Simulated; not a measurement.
# CH₂N (doublet): one geometry, many settings at distance H1–H2 along a hydrogen transfer = 0.975 Å

Aim: run CH₂N (doublet) at one geometry under a spread of methods and options, and see what each costs and gives.

The runs use an electronic-structure code, Gaussian basis; the settings change from run to run.

6 further runs of the same task are left out: 1 for a known fault of the program, 1 for a mislabelled method, 4 that didn't finish.

**1. The system**

The geometry derives from fragments relaxed apart (PBE0/def2-TZVP) and kept rigid, so it is no stationary point. A hydrogen atom is moved between rigid fragments.

4 atoms, charge 0, spin multiplicity 2.

Atoms are counted from 1 here; the program's logs count them from 0.

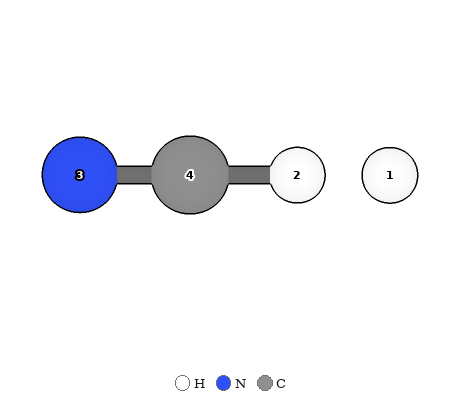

The geometry (hydrogen white, nitrogen blue, carbon grey); atoms are numbered from 1 in the order of the file.

**2. CCSD/STO-3G**

in.yaml reads:

```yaml
crystal:
  periodic: [false, false, false]
  atoms:
    - {symbol: H, position_ang: [0.000000, 0.000000, -1.585271]}
    - {symbol: H, position_ang: [0.000000, 0.000000, -0.610271]}
    - {symbol: N, position_ang: [0.000000, 0.000000, 1.677813]}
    - {symbol: C, position_ang: [0.000000, 0.000000, 0.517729]}
basis:
  gaussian: {orbitals: STO-3G}
magnetization: {spin_polarized: true, initial_magnetization: 1}
hamiltonian: {xc: {name: PBE}}
correlation: {method: ccsd, electrons: valence}
scf: {lower_state_search: off}
```

On the command line:

```sh
$ dft run in.yaml --threads 1 --pin off --events-out ev --progress --plain --max-ram 2393MiB
```

The program printed (excerpt; [...] marks lines left out):

```text
Functional definition: PBE
  name "PBE"
  cite "Perdew, Burke & Ernzerhof, Phys. Rev. Lett. 77, 3865 (1996) doi:10.1103/PhysRevLett.77.3865"
  parent pbe
[...]
157 factors; integrals over basis functions are off by at most 2.8e-5 eV
[...]
mean field -2518.46911254 eV, -92.5520328063 hartree, gradient 1.2e-6 eV, S^2 0.753610; 0 other end points of the search recorded, 0 dependent functions left out
2 core orbitals not correlated: weight in the atoms' cores, before any rotation towards them, 1.000 or more for the frozen orbitals, at most 0.000 for the correlated occupied ones
reference -2506.00093199 eV, -92.0938356222 hartree; 6, 5 occupied and 4, 5 virtual orbitals, 157 factors
second order -4.54788862 eV of doubles, -0.21328282 eV of singles
cycle   1  -4.48893442 eV  change    2.7e-1 eV  update   8.0e-2
[...]
cycle  12  -4.85932178 eV  change    3.0e-6 eV  update   5.0e-6
Total energy: -2510.86025377 eV, -92.2724124037 hartree
Checks for a lower state left out: stability, starts, cluster_reference, orbital_swaps, neighbouring_geometries, increment
```

It took 0.42 s on 1 thread of Intel Xeon Platinum 8488C, shared host.

From the report: ⟨S²⟩ of the determinant 0.754 (pure doublet: 0.75); correlation -4.8593 eV; T1 0.022; largest double amplitude 0.14. The orbitals are Kohn-Sham ones, so correlation energy and T1 don't compare with those on Hartree-Fock orbitals.

**3. HF/def2-SVP**

in.yaml reads:

```yaml
crystal:
  periodic: [false, false, false]
  atoms:
    - {symbol: H, position_ang: [0.000000, 0.000000, -1.585271]}
    - {symbol: H, position_ang: [0.000000, 0.000000, -0.610271]}
    - {symbol: N, position_ang: [0.000000, 0.000000, 1.677813]}
    - {symbol: C, position_ang: [0.000000, 0.000000, 0.517729]}
basis:
  gaussian: {orbitals: def2-SVP}
magnetization: {spin_polarized: false, initial_magnetization: 1}
hamiltonian: {xc: hf}
output: {orbitals: {seedname: orbitals}}
```

Launched as before.

The program printed:

```text
Functional definition: HF
  name "HF"
  cite "Fock, Z. Phys. 61, 126 (1930) doi:10.1007/BF01340294"
  parent pbe
  exchange = exact_x
  correlation = 0
392 factors; integrals over basis functions are off by at most 1.2e-3 eV
mean field evaluation 1: about -2535.1888 eV, gradient 2.5e1 eV
mean field evaluation 2: about -2535.1931 eV, gradient 2.5e1 eV
mean field evaluation 4: about -2537.4011 eV, gradient 3.4e0 eV
mean field evaluation 8: about -2537.5172 eV, gradient 5.3e-4 eV
mean field -2537.51718972 eV, -93.2520367313 hartree, gradient 1.1e-5 eV, S^2 0.750000; 0 other end points of the search recorded, 0 dependent functions left out
reference -2537.51718972 eV, -93.2520367313 hartree; 8, 7 occupied and 30, 31 virtual orbitals, 392 factors
Total energy: -2537.51718972 eV, -93.2520367313 hartree
```

Run time: 0.33 s. Hardware: 1 thread of Intel Xeon Platinum 8488C, shared host.

**4. HF/cc-pVDZ**

Edit in.yaml of step 3 so:

```diff
@@ -8,3 +8,3 @@
 basis:
-  gaussian: {orbitals: def2-SVP}
+  gaussian: {orbitals: cc-pVDZ}
 magnetization: {spin_polarized: false, initial_magnetization: 1}
```

Same command.

The program printed:

```text
Functional definition: HF
  name "HF"
  cite "Fock, Z. Phys. 61, 126 (1930) doi:10.1007/BF01340294"
  parent pbe
  exchange = exact_x
  correlation = 0
357 factors; integrals over basis functions are off by at most 1.4e-3 eV
mean field evaluation 1: about -2537.5201 eV, gradient 2.5e1 eV
mean field evaluation 2: about -2537.5222 eV, gradient 2.5e1 eV
mean field evaluation 4: about -2539.6644 eV, gradient 3.6e0 eV
mean field evaluation 8: about -2539.7916 eV, gradient 4.8e-4 eV
mean field -2539.79162395 eV, -93.3356206477 hartree, gradient 9.2e-6 eV, S^2 0.750000; 0 other end points of the search recorded, 0 dependent functions left out
reference -2539.79162395 eV, -93.3356206477 hartree; 8, 7 occupied and 30, 31 virtual orbitals, 357 factors
Total energy: -2539.79162395 eV, -93.3356206477 hartree
```

Wall time 0.37 s (1 thread of Intel Xeon Platinum 8488C, shared host).

**5. CCSD on UHF/STO-3G**

Edit in.yaml of step 4 so:

```diff
@@ -8,5 +8,4 @@
 basis:
-  gaussian: {orbitals: cc-pVDZ}
-magnetization: {spin_polarized: false, initial_magnetization: 1}
-hamiltonian: {xc: hf}
-output: {orbitals: {seedname: orbitals}}
+  gaussian: {orbitals: STO-3G}
+magnetization: {spin_polarized: true, initial_magnetization: 1}
+correlation: {method: ccsd, electrons: all}
```

The command is unchanged.

The program printed (excerpt; [...] marks lines left out):

```text
Functional definition: HF
  name "HF"
  cite "Fock, Z. Phys. 61, 126 (1930) doi:10.1007/BF01340294"
  parent pbe
[...]
157 factors; integrals over basis functions are off by at most 2.8e-5 eV
[...]
mean field -2506.51362093 eV, -92.1126765932 hartree, gradient 1.4e-6 eV, S^2 1.060074; 1 other end points of the search recorded, 0 dependent functions left out
reference -2506.51362093 eV, -92.1126765932 hartree; 8, 7 occupied and 4, 5 virtual orbitals, 157 factors
second order -3.36480669 eV of doubles, -0.00000000 eV of singles
cycle   1  -3.57506604 eV  change   -2.1e-1 eV  update   9.8e-2
[...]
cycle  12  -4.40208410 eV  change   -5.0e-6 eV  update   1.2e-5
Total energy: -2510.91570503 eV, -92.2744502002 hartree
```

Run time: 0.4 s. Hardware: 1 thread of Intel Xeon Platinum 8488C, shared host.

From the report: ⟨S²⟩ of the determinant 1.060 (pure doublet: 0.75); correlation -4.4021 eV; T1 0.052; largest double amplitude 0.15.

**6. NEVPT2(5,4)/STO-3G**

Edit in.yaml of step 5 so:

```diff
@@ -9,3 +9,4 @@
   gaussian: {orbitals: STO-3G}
-magnetization: {spin_polarized: true, initial_magnetization: 1}
-correlation: {method: ccsd, electrons: all}
+magnetization: {spin_polarized: false, initial_magnetization: 1}
+correlation: {method: sc_nevpt2, electrons: outside_noble_gas, active_space: {window: {electrons: 5, orbitals: 4}}}
+output: {forces: true}
```

Same command.

The program printed (excerpt; [...] marks lines left out):

```text
Functional definition: HF
  name "HF"
  cite "Fock, Z. Phys. 61, 126 (1930) doi:10.1007/BF01340294"
  parent pbe
[...]
157 factors; integrals over basis functions are off by at most 2.8e-5 eV
[...]
mean field -2506.21993682 eV, -92.1018839014 hartree, gradient 2.6e-6 eV, S^2 0.750000; 0 other end points of the search recorded, 0 dependent functions left out
reference -2506.21993682 eV, -92.1018839014 hartree; 8, 7 occupied and 4, 5 virtual orbitals, 157 factors
state -2507.31368701 eV, -92.1420784793 hartree
state -2507.31368701 eV, -92.1420784793 hartree; corrected -2510.49526175 eV, -92.2589991943 hartree
[...]
Total energy: -2510.49526175 eV, -92.2589991943 hartree
Atom 0 at     0.000000     0.000000    -1.585271 Å, force    -0.000000    -0.000000    -2.453562 eV/Å
Atom 1 at     0.000000     0.000000    -0.610271 Å, force     0.000000     0.000000     0.734397 eV/Å
Atom 2 at     0.000000     0.000000     1.677813 Å, force     0.000000    -0.000000     6.046883 eV/Å
Atom 3 at     0.000000     0.000000     0.517729 Å, force    -0.000000     0.000000    -4.327718 eV/Å
Dipole moment:    -0.000000     0.000000    -0.547473 e Å
```

It took 0.27 s on 1 thread of Intel Xeon Platinum 8488C, shared host.

From the report: 12 determinants; active occupations 1.99, 1.92, 1.00, 0.08.

**7. CISD/def2-mTZVP**

in.yaml reads:

```yaml
crystal:
  periodic: [false, false, false]
  atoms:
    - {symbol: H, position_ang: [0.000000, 0.000000, -1.585271]}
    - {symbol: H, position_ang: [0.000000, 0.000000, -0.610271]}
    - {symbol: N, position_ang: [0.000000, 0.000000, 1.677813]}
    - {symbol: C, position_ang: [0.000000, 0.000000, 0.517729]}
basis:
  gaussian: {orbitals: def2-mTZVP, fitting: {mean_field: def2-universal-jkfit}}
magnetization: {spin_polarized: false, initial_magnetization: 1}
correlation: {active_space: {ras: {orbitals: [5, 1, 36], electrons: 11, max_holes: 2, max_particles: 2}, fixed_orbitals: true}}
```

The command is unchanged.

The program printed:

```text
Functional definition: HF
  name "HF"
  cite "Fock, Z. Phys. 61, 126 (1930) doi:10.1007/BF01340294"
  parent pbe
  exchange = exact_x
  correlation = 0
188 factors; integrals over basis functions are off by at most 5.0e-1 eV
mean field evaluation 1: about -2537.8121 eV, gradient 2.7e1 eV
mean field evaluation 2: about -2538.7834 eV, gradient 2.5e1 eV
mean field evaluation 4: about -2540.2898 eV, gradient 1.3e0 eV
mean field evaluation 8: about -2540.3041 eV, gradient 1.9e-6 eV
mean field -2540.30410457 eV, -93.3544539628 hartree, gradient 1.9e-6 eV, S^2 0.750000; 0 other end points of the search recorded, 0 dependent functions left out
reference -2540.30410457 eV, -93.3544539628 hartree; 8, 7 occupied and 36, 37 virtual orbitals, 188 factors
state -2548.16361658 eV, -93.6432857020 hartree
Total energy: -2548.16361658 eV, -93.6432857020 hartree
```

It took 2.7 s on 1 thread of Intel Xeon Platinum 8488C, shared host.

From the report: 24,906 determinants.

**8. CCSD on ROHF/6-31++G****

in.yaml reads:

```yaml
crystal:
  periodic: [false, false, false]
  atoms:
    - {symbol: H, position_ang: [0.000000, 0.000000, -1.585271]}
    - {symbol: H, position_ang: [0.000000, 0.000000, -0.610271]}
    - {symbol: N, position_ang: [0.000000, 0.000000, 1.677813]}
    - {symbol: C, position_ang: [0.000000, 0.000000, 0.517729]}
basis:
  gaussian: {orbitals: "6-31++G**"}
magnetization: {spin_polarized: false, initial_magnetization: 1}
hamiltonian: {pseudopotentials: {relativity: scalar}}
correlation: {method: ccsd, electrons: all}
scf: {lower_state_search: off}
```

Same command.

The program printed (excerpt; [...] marks lines left out):

```text
Functional definition: HF
  name "HF"
  cite "Fock, Z. Phys. 61, 126 (1930) doi:10.1007/BF01340294"
  parent pbe
[...]
461 factors; integrals over basis functions are off by at most 7.3e-4 eV
[...]
mean field -2540.80546115 eV, -93.3728784776 hartree, gradient 1.7e-6 eV, S^2 0.750000; 0 other end points of the search recorded, 0 dependent functions left out
reference -2540.80546115 eV, -93.3728784776 hartree; 8, 7 occupied and 42, 43 virtual orbitals, 461 factors
second order -8.45782979 eV of doubles, -0.05015511 eV of singles
cycle   1  -8.31346295 eV  change    2.0e-1 eV  update   8.6e-2
[...]
cycle  12  -8.74729551 eV  change    7.3e-6 eV  update   1.0e-5
Total energy: -2549.55275666 eV, -93.6943356583 hartree
Relativity: scalar
Checks for a lower state left out: stability, starts, cluster_reference, orbital_swaps, neighbouring_geometries, increment
```

Run time: 2.5 s. Hardware: 1 thread of Intel Xeon Platinum 8488C, shared host.

From the report: correlation -8.7473 eV; T1 0.020; largest double amplitude 0.05.

**9. CASSCF(7,5)/cc-pVDZ**

in.yaml reads:

```yaml
crystal:
  periodic: [false, false, false]
  atoms:
    - {symbol: H, position_ang: [0.000000, 0.000000, -1.585271]}
    - {symbol: H, position_ang: [0.000000, 0.000000, -0.610271]}
    - {symbol: N, position_ang: [0.000000, 0.000000, 1.677813]}
    - {symbol: C, position_ang: [0.000000, 0.000000, 0.517729]}
basis:
  gaussian: {orbitals: cc-pVDZ, point_charges: [{charge: -0.50, position_ang: [4.823, 0.830, -0.660]}]}
magnetization: {spin_polarized: false, initial_magnetization: 1}
correlation: {active_space: {window: {electrons: 7, orbitals: 5}, states: [{multiplicity: 2, weights: [0.5, 1, 1, 0.5]}]}}
```

Launched as before.

The program printed:

```text
Functional definition: HF
  name "HF"
  cite "Fock, Z. Phys. 61, 126 (1930) doi:10.1007/BF01340294"
  parent pbe
  exchange = exact_x
  correlation = 0
643 factors; integrals over basis functions are off by at most 2.0e-7 eV
mean field evaluation 1: about -2537.5117 eV, gradient 2.5e1 eV
mean field evaluation 2: about -2537.5138 eV, gradient 2.5e1 eV
mean field evaluation 4: about -2539.7153 eV, gradient 3.6e0 eV
mean field evaluation 8: about -2539.8413 eV, gradient 5.0e-4 eV
mean field -2539.84125360 eV, -93.3374445035 hartree, gradient 1.7e-6 eV, S^2 0.750000; 0 other end points of the search recorded, 0 dependent functions left out
reference -2539.84125360 eV, -93.3374445035 hartree; 8, 7 occupied and 30, 31 virtual orbitals, 643 factors
state -2539.24399394 eV, -93.3154956161 hartree
state -2536.10046581 eV, -93.1999730878 hartree
state -2535.45962308 eV, -93.1764225520 hartree
state -2534.13684461 eV, -93.1278113397 hartree
Total energy: -2536.08350272 eV, -93.1993497059 hartree
```

Run time: 7 s. Hardware: 1 thread of Intel Xeon Platinum 8488C, shared host.

From the report: 50 determinants; active occupations (of the averaged states) 1.83, 1.82, 1.67, 1.62, 0.05.

**10. The runs in one table**

Where basis and cores are those of an earlier UCCSDT(Q)/cc-pVDZ run (-2548.5984 eV), and the state is the same kind, the miss against it is given.

| level | correlated | functions | energy (eV) | from UCCSDT(Q) (meV) | time |
| --- | --- | --- | --- | --- | --- |
| CCSD/STO-3G (on PBE orbitals) | valence | 12 | -2510.8603 |  | 0.42 s |
| HF/def2-SVP |  | 38 | -2537.5172 |  | 0.33 s |
| HF/cc-pVDZ |  | 38 | -2539.7916 | 8806.8 | 0.37 s |
| CCSD on UHF/STO-3G | all | 12 | -2510.9157 |  | 0.4 s |
| NEVPT2(5,4)/STO-3G | outside noble gas | 12 | -2510.4953 |  | 0.27 s |
| CISD/def2-mTZVP | valence | 44 | -2548.1636 |  | 2.7 s |
| CCSD on ROHF/6-31++G** (relativity set) | all | 50 | -2549.5528 |  | 2.5 s |
| CASSCF(7,5)/cc-pVDZ (mean of several states, beside a point charge) |  | 38 | -2536.0835 |  | 7 s |

**11. Results**

| quantity | value |
| --- | --- |
| runs | 8 |
| quickest | NEVPT2(5,4)/STO-3G, 0.27 s |
| slowest | CASSCF(7,5)/cc-pVDZ (mean of several states, beside a point charge), 7 s |

In words: Total energies in different bases, with other cores or another treatment of relativity can't be set against each other. CASSCF(7,5)/cc-pVDZ (mean of several states, beside a point charge) took 26 times as long as NEVPT2(5,4)/STO-3G; the jobs differ in more than the method. Hartree-Fock, CASSCF and CASCI lack dynamic correlation by design.
